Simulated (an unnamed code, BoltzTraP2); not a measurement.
# How the level of theory moves the band edges of NaCl

Which level of theory is worth its cost for the band edges of NaCl?

Main program and level: unnamed code; DFT PBE, scalar-relativistic, plane waves, PAW, in the first sound run; inputs show where later runs differ.

The database entry behind the starting cell differs from later determinations by our own check (an axis about 0.4 % short against later determinations), so it need not match the best structure at ambient conditions.

## Step 1: The structure

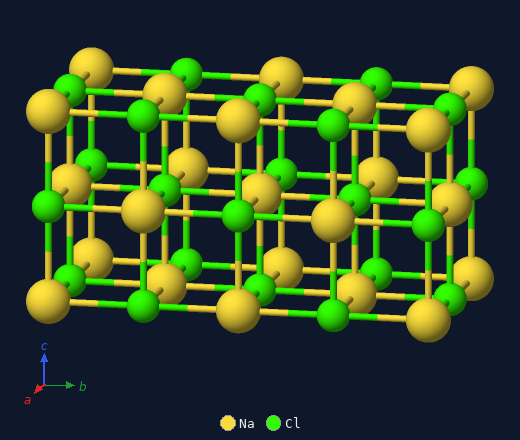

The cell as given, slightly off an axis (sodium yellow, chlorine green). 1×2×1 cells are drawn. This picture shows the conventional cell, with its axes. Some periodic images of atoms are drawn too.

## Step 2: Run at the given cell

The cell keeps its given size, so that the results do not carry the functional's error in volume. Symmetry or small forces leave the ions in place.

The input, input.yaml:

```yaml
crystal:
  lattice:
    - [0.0, 2.81, 2.81]
    - [2.81, 0.0, 2.81]
    - [2.81, 2.81, 0.0]
  atoms:
    - { symbol: Na, position: [0.0, 0.0, 0.0] }
    - { symbol: Cl, position: [0.5, 0.5, 0.5] }
kpoints:
  mp_grid: { grid: [8, 8, 8] }
hamiltonian:
  xc: pbe
scf:
  occupations: { method: gaussian, width: 0.02 }
output:
  forces: true
  stress: true
  eigenvalues: true
  populations: true
```

Started as:

```bash
$ dft run input.yaml --threads 4 --pin off --max-ram 9216MiB --backend cpu --events-out ev --progress --plain --runs-dir out
```

Numbers of over 12 decimals in the logs are rounded to 6 here.

What it wrote:

```text
Engine: dft, aarch64-unknown-linux-gnu
Pseudopotentials: kind: paw
Pseudopotential: Na, paw, valence charge 9, recommended cutoff 420 eV (normal), Na.paw
Pseudopotential: Cl, paw, valence charge 7, recommended cutoff 420 eV (normal), Cl.paw
Functional definition: PBE
  parameter kappa = 0.804
  parameter beta = 0.066725
  exchange = pbe_x(kappa = kappa, mu = beta*pi^2/3)
[...]
k-point 1: bands = [... 4 lower, -11.4457, 0.8126, 1.1450, 1.1450, 6.8351, 11.7129, 12.4212, 12.4212]
  k-point 2: bands = [... 4 lower, -11.3264, 0.0741, 1.0480, 1.0480, 7.8096, 11.1869, 12.5117, 12.5117]
  k-point 28: bands = [... 4 lower, -11.0830, -0.0193, -0.0193, 0.4215, 10.0275, 10.8855, 10.8855, 12.5501]
--- Löwdin populations: 2 sites ---
  site symbol       q [e]
     0     Na      8.3003
     1     Cl      7.6634
  spilling = 0.002270 (of n_electrons = 16.000000)
[key lines of the parts left out:]
SCF converged after 7 iterations
Free energy (F): -2569.549294 eV
Fermi energy:    3.760995 eV
P = ⅓ Tr σ = 1.0441 GPa (10.441 kbar)
```

Wall time 0.45 s (4 threads of Arm Neoverse V2, shared host); peak memory 0.29 GiB.

Numbers from this step:

```yaml
free_energy: -2569.5493 eV
pressure: 1.044 GPa
energy_per_atom: -1284.7746 eV
volume_per_atom: 22.19 Å³
vbm_k: 0, 0, 0
cbm_k: 0, 0, 0
gap_on_the_ground_state_mesh: 5.149 eV
direct_gap_on_the_ground_state_mesh: 5.149 eV
```

At this level the gap is 5.15 eV on the k-mesh of the self-consistent run, which can miss the band edges.

## Step 3: Effective masses

Central differences along 13 directions give the curvature at each extremum. Two step lengths are used, which the caption names.

input.yaml, the sections that differ from step 2:

```yaml
scf:
  occupations: { method: gaussian, width: 0.01 }
  n_extra_bands: 8
output:
  eigenvalues: true
  eigenstates:
    kpoints:
      - [0.0, 0.0, 0.0]
      - [0.0, 0.003577803, 0.003577803]
      - [0.003577803, 0.0, 0.003577803]
      - [0.003577803, 0.003577803, 0.0]
      - [0.002529889, 0.002529889, 0.005059778]
      - [-0.002529889, 0.002529889, 0.0]
      - [0.002529889, 0.005059778, 0.002529889]
      - [-0.002529889, 0.0, 0.002529889]
      [... 98 more points cut here ...]
checkpoint:
  read: start.run
  write: ck
  compress: false
  write_wavefunctions: false
  write_every: 100000
# crystal, kpoints, hamiltonian: as in step 2
```

What it wrote:

```text
Warning: checkpoint.read: basis.xc_grid differs: saved 2, current 1 (points along each axis for each point of the dense box; where the key is left out runs that use forces, runs that use the stress, dielectric runs by a finite field, finite-displacement phonons, runs of phonons.displacement_patterns under a GGA or a meta-GGA, phonons by method: dfpt, dielectric runs by the response, runs on support functions, runs on [...]
[...]
--- Band table (eV; the first three rows and the last of 29) ---
  k-point 0: bands = [... 4 lower, -11.4939, 1.1864, 1.1864, 1.1864, 6.3353, 12.2295, 12.2295, 12.2295, ... 4 higher]
  k-point 1: bands = [... 4 lower, -11.4458, 0.8125, 1.1449, 1.1449, 6.8351, 11.7129, 12.4212, 12.4212, ... 4 higher]
  k-point 2: bands = [... 4 lower, -11.3266, 0.0740, 1.0479, 1.0479, 7.8095, 11.1868, 12.5118, 12.5118, ... 4 higher]
  k-point 28: bands = [... 4 lower, -11.0832, -0.0194, -0.0194, 0.4214, 10.0276, 10.8854, 10.8854, 12.5502, ... 4 higher]
[key lines of the parts left out:]
SCF converged after 3 iterations
Free energy (F): -2569.549272 eV
Fermi energy:    3.760876 eV
```

Run time: 0.93 s. Hardware: 4 threads; peak memory 0.27 GiB; 3.1 s of CPU time.

This step gave:

- gap: 5.149 eV
- least direct gap at the extrema: 5.149 eV

Principal masses from central differences at 0.008 and 0.03 1/Å; none where several bands meet, where no mass tensor could be fitted or where the gap at the point is too small for a parabola. Band extrema:

| band | point | k1 | k2 | k3 | valleys in the zone | degeneracy | E - E_VBM (eV) | direct gap there (eV) | m1 (m_e) | m2 (m_e) | m3 (m_e) | DOS mass of one valley (m_e) | conductivity mass (m_e) | non-parabolicity (1/eV) |
| --- | --- | --- | --- | --- | --- | --- | --- | --- | --- | --- | --- | --- | --- | --- |
| conduction | Γ | 0 | 0 | 0 | 1 | 1 | 5.149 | 5.149 | 0.398 | 0.398 | 0.398 | 0.398 | 0.398 | - |
| valence | Γ | 0 | 0 | 0 | 1 | 3 | 0 | 5.149 | - | - | - | - | - | - |

The refined gap is 5.149 eV, within a few meV of the value on the ground-state mesh. The valence top is threefold here, which spin–orbit coupling would split.

## Step 4: Self-consistent run, LDA

This step: DFT LDA, scalar-relativistic, plane waves, PAW (unnamed code).

input.yaml, the sections that differ from step 3:

```yaml
hamiltonian:
  xc: lda
scf:
  occupations: { method: gaussian, width: 0.01 }
output:
  forces: true
  stress: true
  eigenvalues: true
  populations: true
# crystal, kpoints: as in step 3
# checkpoint: removed
```

What it wrote:

```text
[...]
Crystal: 2 atoms, lattice volume = 44.376 Å³
Basis set: ecut = 420 eV, 893 PW (Γ)
Bands: 12, of which v1, the nominal top of the filled ones, is band 8 counted from 1 (7 counted from 0)
Symmetry: 48 space group operations
[...]
k-points: 29 of 512
[...]
k-point 1: bands = [... 4 lower, -11.6392, 0.5410, 0.8998, 0.8998, 6.1947, 11.1652, 11.9029, 11.9029]
  k-point 2: bands = [... 4 lower, -11.5143, -0.2359, 0.7987, 0.7987, 7.1834, 10.6174, 11.9875, 11.9875]
  k-point 28: bands = [... 4 lower, -11.2591, -0.3236, -0.3236, 0.1376, 9.4472, 10.3147, 10.3147, 11.9436]
--- Löwdin populations: 2 sites ---
  site symbol       q [e]
     0     Na      8.3184
     1     Cl      7.6379
  spilling = 0.002732 (of n_electrons = 16.000000)
[key lines of the parts left out:]
SCF converged after 6 iterations
Free energy (F): -2514.304905 eV
Fermi energy:    3.309239 eV
P = ⅓ Tr σ = -2.2148 GPa (-22.148 kbar)
```

The job ended after 0.44 s (4 threads; peak memory 0.28 GiB).

Numbers from this step:

- free energy: -2514.3049 eV
- pressure: -2.215 GPa
- energy per atom: -1257.1525 eV
- gap on the ground-state mesh: 4.732 eV
- direct gap on the ground-state mesh: 4.732 eV

Against step 2 (now LDA and smearing width 0.01 eV), the gap on the ground-state mesh goes from 5.15 to 4.73 eV.

## Step 5: Curvature at the band edges, LDA

Against step 3, at the same geometry, the functional changes.

input.yaml, the sections that differ from step 4:

```yaml
scf:
  occupations: { method: gaussian, width: 0.01 }
  n_extra_bands: 8
output:
  eigenvalues: true
  eigenstates:
    kpoints:
      - [0.0, 0.0, 0.0]
      - [0.0, 0.003577803, 0.003577803]
      - [0.003577803, 0.0, 0.003577803]
      - [0.003577803, 0.003577803, 0.0]
      - [0.002529889, 0.002529889, 0.005059778]
      - [-0.002529889, 0.002529889, 0.0]
      - [0.002529889, 0.005059778, 0.002529889]
      - [-0.002529889, 0.0, 0.002529889]
      [... 98 more points cut here ...]
checkpoint:
  read: start.run
  write: ck
  compress: false
  write_wavefunctions: false
  write_every: 100000
# crystal, kpoints, hamiltonian: as in step 4
```

Total energies of two functionals don't compare.

What it wrote:

```text
[...]
Crystal: 2 atoms, lattice volume = 44.376 Å³
Basis set: ecut = 420 eV, 893 PW (Γ)
Bands: 16, of which v1, the nominal top of the filled ones, is band 8 counted from 1 (7 counted from 0)
Symmetry: 48 space group operations
[...]
k-points: 29 of 512
[...]
--- Band table (eV; the first three rows and the last of 29) ---
  k-point 0: bands = [... 4 lower, -11.6891, 0.9434, 0.9434, 0.9434, 5.6754, 11.7102, 11.7102, 11.7102, ... 4 higher]
  k-point 1: bands = [... 4 lower, -11.6389, 0.5412, 0.9000, 0.9000, 6.1947, 11.1653, 11.9030, 11.9030, ... 4 higher]
  k-point 2: bands = [... 4 lower, -11.5141, -0.2357, 0.7989, 0.7989, 7.1835, 10.6175, 11.9875, 11.9875, ... 4 higher]
  k-point 28: bands = [... 4 lower, -11.2588, -0.3234, -0.3234, 0.1379, 9.4473, 10.3148, 10.3148, 11.9436, ... 4 higher]
[key lines of the parts left out:]
SCF converged after 3 iterations
Free energy (F): -2514.304905 eV
Fermi energy:    3.309386 eV
```

Wall time 0.91 s (4 threads); peak memory 0.27 GiB.

Numbers from this step:

* gap: 4.732 eV
* least direct gap at the extrema: 4.732 eV

Principal masses from central differences at 0.008 and 0.03 1/Å; none where several bands meet, where no mass tensor could be fitted or where the gap at the point is too small for a parabola. Band extrema:

```
      band  point  k1  k2  k3  valleys in the zone  degeneracy  E - E_VBM (eV)  direct gap there (eV)  m1 (m_e)  m2 (m_e)  m3 (m_e)  DOS mass of one valley (m_e)  conductivity mass (m_e)  non-parabolicity (1/eV)
conduction      Γ   0   0   0                    1           1           4.732                  4.732     0.378     0.378     0.378                         0.378                    0.378                        -
   valence      Γ   0   0   0                    1           3               0                  4.732         -         -         -                             -                        -                        -
```

The gap goes from 5.15 eV at the first level to 4.73 eV.

## Step 6: Self-consistent run, PBEsol

The same cell under PBEsol, so that only the level of theory changes.

This step: DFT PBEsol, scalar-relativistic, plane waves, PAW (unnamed code).

input.yaml, the sections that differ from step 5:

```yaml
hamiltonian:
  xc: pbesol
scf:
  occupations: { method: gaussian, width: 0.01 }
output:
  forces: true
  stress: true
  eigenvalues: true
  populations: true
# crystal, kpoints: as in step 5
# checkpoint: removed
```

What it wrote:

```text
[...]
Crystal: 2 atoms, lattice volume = 44.376 Å³
Basis set: ecut = 420 eV, 893 PW (Γ), exchange–correlation on 54×54×54 points (8 copies of the dense FFT grid, shifted against one another)
Bands: 12, of which v1, the nominal top of the filled ones, is band 8 counted from 1 (7 counted from 0)
Symmetry: 48 space group operations
[...]
k-points: 29 of 512
[...]
k-point 1: bands = [... 4 lower, -11.4869, 0.7425, 1.0867, 1.0867, 6.6118, 11.4965, 12.2293, 12.2293]
  k-point 2: bands = [... 4 lower, -11.3647, -0.0143, 0.9875, 0.9875, 7.5859, 10.9645, 12.3306, 12.3306]
  k-point 28: bands = [... 4 lower, -11.1154, -0.1096, -0.1096, 0.3466, 9.8872, 10.6490, 10.6490, 12.3558]
--- Löwdin populations: 2 sites ---
  site symbol       q [e]
     0     Na      8.3082
     1     Cl      7.6517
  spilling = 0.002506 (of n_electrons = 16.000000)
[key lines of the parts left out:]
SCF converged after 6 iterations
Free energy (F): -2540.286338 eV
Fermi energy:    3.616581 eV
P = ⅓ Tr σ = -0.2422 GPa (-2.422 kbar)
```

It took 0.47 s on 4 threads; peak memory 0.28 GiB.

Numbers from this step:

```
free energy                         : -2540.2863 eV
pressure                            : -0.2422 GPa
energy per atom                     : -1270.1432 eV
gap on the ground-state mesh        : 4.975 eV
direct gap on the ground-state mesh : 4.975 eV
```

Against step 4 (now PBEsol), the gap on the ground-state mesh goes from 4.73 to 4.97 eV and the pressure goes from -2.21 GPa to -0.242 GPa.

## Step 7: Effective masses, PBEsol

Against step 5, at the same geometry, the functional changes.

input.yaml, the sections that differ from step 6:

```yaml
scf:
  occupations: { method: gaussian, width: 0.01 }
  n_extra_bands: 8
output:
  eigenvalues: true
  eigenstates:
    kpoints:
      - [0.0, 0.0, 0.0]
      - [0.0, 0.003577803, 0.003577803]
      - [0.003577803, 0.0, 0.003577803]
      - [0.003577803, 0.003577803, 0.0]
      - [0.002529889, 0.002529889, 0.005059778]
      - [-0.002529889, 0.002529889, 0.0]
      - [0.002529889, 0.005059778, 0.002529889]
      - [-0.002529889, 0.0, 0.002529889]
      [... 98 more points cut here ...]
checkpoint:
  read: start.run
  write: ck
  compress: false
  write_wavefunctions: false
  write_every: 100000
# crystal, kpoints, hamiltonian: as in step 6
```

What it wrote:

```text
[...]
Crystal: 2 atoms, lattice volume = 44.376 Å³
Basis set: ecut = 420 eV, 893 PW (Γ)
Bands: 16, of which v1, the nominal top of the filled ones, is band 8 counted from 1 (7 counted from 0)
Symmetry: 48 space group operations
[...]
k-points: 29 of 512
[...]
--- Band table (eV; the first three rows and the last of 29) ---
  k-point 0: bands = [... 4 lower, -11.5365, 1.1289, 1.1289, 1.1289, 6.1037, 12.0355, 12.0355, 12.0355, ... 4 higher]
  k-point 1: bands = [... 4 lower, -11.4873, 0.7422, 1.0864, 1.0864, 6.6116, 11.4963, 12.2292, 12.2292, ... 4 higher]
  k-point 2: bands = [... 4 lower, -11.3652, -0.0146, 0.9871, 0.9871, 7.5857, 10.9643, 12.3305, 12.3305, ... 4 higher]
  k-point 28: bands = [... 4 lower, -11.1158, -0.1099, -0.1099, 0.3463, 9.8870, 10.6488, 10.6488, 12.3557, ... 4 higher]
[key lines of the parts left out:]
SCF converged after 3 iterations
Free energy (F): -2540.286302 eV
Fermi energy:    3.616302 eV
```

Wall time 0.93 s (4 threads); peak memory 0.28 GiB; 3 s of CPU time.

This step gave:

```
gap                             : 4.975 eV
least direct gap at the extrema : 4.975 eV
```

Principal masses from central differences at 0.008 and 0.03 1/Å; none where several bands meet, where no mass tensor could be fitted or where the gap at the point is too small for a parabola. Band extrema:

```csv
band,point,k1,k2,k3,valleys in the zone,degeneracy,E - E_VBM (eV),direct gap there (eV),m1 (m_e),m2 (m_e),m3 (m_e),DOS mass of one valley (m_e),conductivity mass (m_e),non-parabolicity (1/eV)
conduction,Γ,0,0,0,1,1,4.975,4.975,0.389,0.389,0.389,0.389,0.389,-
valence,Γ,0,0,0,1,3,0,4.975,-,-,-,-,-,-
```

The gap goes from 5.15 eV at the first level to 4.97 eV.

## Step 8: Self-consistent run, r2SCAN

The same cell under r2SCAN, with the cutoff that its files recommend.

This step: DFT r2SCAN, scalar-relativistic, plane waves, PAW (unnamed code).

input.yaml, the sections that differ from step 7:

```yaml
hamiltonian:
  xc: r2scan
scf:
  occupations: { method: gaussian, width: 0.01 }
output:
  forces: true
  stress: true
  eigenvalues: true
  populations: true
# crystal, kpoints: as in step 7
# checkpoint: removed
```

What it wrote:

```text
[...]
Crystal: 2 atoms, lattice volume = 44.376 Å³
Basis set: ecut = 500 eV, 1139 PW (Γ), exchange–correlation on 120×120×120 points (64 copies of the dense FFT grid, shifted against one another)
Bands: 12, of which v1, the nominal top of the filled ones, is band 8 counted from 1 (7 counted from 0)
Symmetry: 48 space group operations
[...]
k-points: 29 of 512
[...]
k-point 1: bands = [... 4 lower, -12.4317, 0.3940, 0.7161, 0.7161, 7.1971, 11.9619, 12.6952, 12.6952]
  k-point 2: bands = [... 4 lower, -12.3098, -0.3445, 0.6160, 0.6160, 8.1570, 11.4734, 12.8319, 12.8319]
  k-point 28: bands = [... 4 lower, -12.0601, -0.4668, -0.4668, -0.0081, 10.4982, 11.1446, 11.1446, 13.0149]
--- Löwdin populations: 2 sites ---
  site symbol       q [e]
     0     Na      8.2879
     1     Cl      7.6763
  spilling = 0.002236 (of n_electrons = 16.000000)
[key lines of the parts left out:]
SCF converged after 6 iterations
Free energy (F): -2576.327398 eV
Fermi energy:    3.730133 eV
P = ⅓ Tr σ = -0.1746 GPa (-1.746 kbar)
```

Elapsed: 0.91 s, on 4 threads; peak memory 0.41 GiB.

This step gave:

```yaml
free_energy: -2576.3274 eV
pressure: -0.1746 GPa
energy_per_atom: -1288.1637 eV
gap_on_the_ground_state_mesh: 5.942 eV
direct_gap_on_the_ground_state_mesh: 5.942 eV
```

Against step 6 (now r2SCAN and cutoff 500 eV), the gap on the ground-state mesh goes from 4.97 to 5.94 eV and the pressure goes from -0.242 GPa to -0.175 GPa. The first move goes the expected way: in the generalised Kohn-Sham scheme the meta-GGA's τ-dependent potential widens gaps.

## Step 9: Effective masses, r2SCAN

The geometry of step 7 again, with the functional and the cutoff changed.

input.yaml, the sections that differ from step 8:

```yaml
scf:
  occupations: { method: gaussian, width: 0.01 }
  n_extra_bands: 8
output:
  eigenvalues: true
  eigenstates:
    kpoints:
      - [0.0, 0.0, 0.0]
      - [0.0, 0.003577803, 0.003577803]
      - [0.003577803, 0.0, 0.003577803]
      - [0.003577803, 0.003577803, 0.0]
      - [0.002529889, 0.002529889, 0.005059778]
      - [-0.002529889, 0.002529889, 0.0]
      - [0.002529889, 0.005059778, 0.002529889]
      - [-0.002529889, 0.0, 0.002529889]
      [... 98 more points cut here ...]
checkpoint:
  read: start.run
  write: ck
  compress: false
  write_wavefunctions: false
  write_every: 100000
# crystal, kpoints, hamiltonian: as in step 8
```

The cutoff isn't typed and follows the default for these files.

What it wrote:

```text
[...]
Crystal: 2 atoms, lattice volume = 44.376 Å³
Basis set: ecut = 500 eV, 1139 PW (Γ), exchange–correlation on 120×120×120 points (64 copies of the dense FFT grid, shifted against one another)
Bands: 16, of which v1, the nominal top of the filled ones, is band 8 counted from 1 (7 counted from 0)
Symmetry: 48 space group operations
[...]
k-points: 29 of 512
[...]
--- Band table (eV; the first three rows and the last of 29) ---
  k-point 0: bands = [... 4 lower, -12.4806, 0.7590, 0.7590, 0.7590, 6.7014, 12.4916, 12.4916, 12.4916, ... 4 higher]
  k-point 1: bands = [... 4 lower, -12.4315, 0.3941, 0.7162, 0.7162, 7.1972, 11.9619, 12.6953, 12.6953, ... 4 higher]
  k-point 2: bands = [... 4 lower, -12.3097, -0.3444, 0.6161, 0.6161, 8.1571, 11.4735, 12.8320, 12.8320, ... 4 higher]
  k-point 28: bands = [... 4 lower, -12.0600, -0.4667, -0.4667, -0.0080, 10.4982, 11.1447, 11.1447, 13.0149, ... 4 higher]
[key lines of the parts left out:]
SCF converged after 3 iterations
Free energy (F): -2576.327398 eV
Fermi energy:    3.730201 eV
```

Wall time 1.7 s (4 threads); peak memory 0.37 GiB; 6 s of CPU time.

Numbers from this step:

```
gap                             : 5.942 eV
least direct gap at the extrema : 5.942 eV
```

Principal masses from central differences at 0.008 and 0.03 1/Å; none where several bands meet, where no mass tensor could be fitted or where the gap at the point is too small for a parabola. Band extrema:

| band | point | k1 | k2 | k3 | valleys in the zone | degeneracy | E - E_VBM (eV) | direct gap there (eV) | m1 (m_e) | m2 (m_e) | m3 (m_e) | DOS mass of one valley (m_e) | conductivity mass (m_e) | non-parabolicity (1/eV) |
| --- | --- | --- | --- | --- | --- | --- | --- | --- | --- | --- | --- | --- | --- | --- |
| conduction | Γ | 0 | 0 | 0 | 1 | 1 | 5.942 | 5.942 | 0.404 | 0.404 | 0.404 | 0.404 | 0.404 | - |
| valence | Γ | 0 | 0 | 0 | 1 | 3 | 0 | 5.942 | - | - | - | - | - | - |

The gap goes from 5.15 eV at the first level to 5.94 eV.

(Part 1 of 2 ends here.)

[Launcher and loader lines and one remark on files are left out of these logs.]

[Logs are printed without paths, hosts, clocks, repeated set-up lines and the standing remarks that a program may print on its own settings, such as how far it seeks lower states.]

[Hosts, paths, dates, database ids (printed as entryN), source tags and the programs' standing remarks are cut or masked in the printed files.]
